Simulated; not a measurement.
# The band structure of GaCuSe₂

GaCuSe₂ in the tetragonal space group I4̄2d, with a = 5.619 Å and c = 11.026 Å. The plot shows bands calculated with the r²SCAN functional and spin–orbit coupling (a plane-wave cutoff of 500 eV and 8 × 8 × 8 k-points). Zero is the top of the valence band.

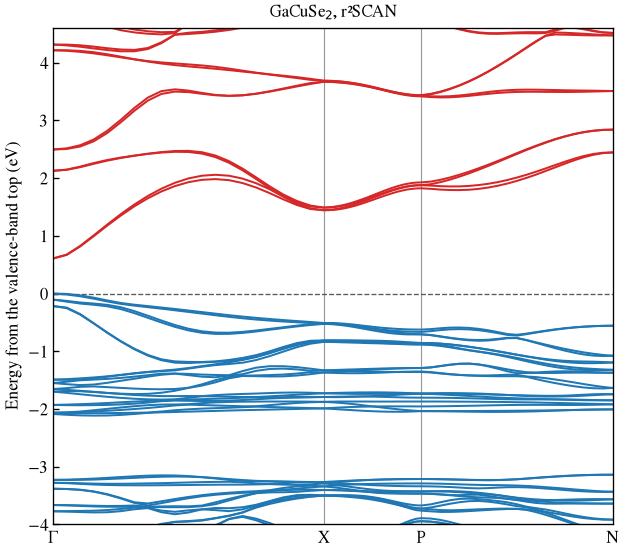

Both band edges lie at Γ on this path. The gap is 0.61 eV and direct on this path, to within 0.01 eV.

| point | highest filled (eV) | lowest empty (eV) | difference (eV) |
| --- | --- | --- | --- |
| Γ | 0.00 | 0.61 | 0.61 |
| X | −0.51 | 1.44 | 1.95 |
| P | −0.62 | 1.82 | 2.45 |
| N | −0.56 | 2.44 | 3.00 |

The run (SCF and bands, r2SCAN, spin-orbit, GaCuSe2, 8 atoms, k-mesh 8×8×8, cutoff 500 eV) took 11 min on 4 threads of Arm Neoverse V1, shared host.
